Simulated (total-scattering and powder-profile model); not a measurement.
# NaBS₂O₈: the same G(r) from short and from long data

NaBS₂O₈ in the monoclinic space group P2/c; a = 5.553 Å, b = 7.688 Å, c = 7.886 Å and β = 108.7° (computed by DFT). G(r) was computed from the structure for X-rays, with the data cut at Q = 8 and 18 Å⁻¹.

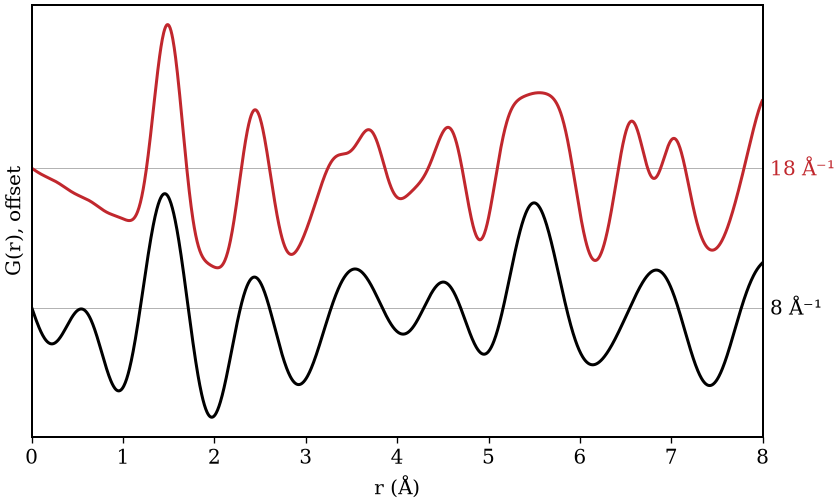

Two distances can be told apart only if they differ by about π/Q_max, which is 0.39 Å at 8 Å⁻¹ and 0.17 Å at 18 Å⁻¹. Thermal motion sets another limit: the pairs at the first distance alone give a peak about 0.33 Å wide, however far the data go. The cut also leaves ripples around every peak, with a period of about 2π/Q_max, 0.79 Å in the lowest curve. They are no distances, though they look like small peaks. The run says nothing on whether this crystal structure is the stable one.
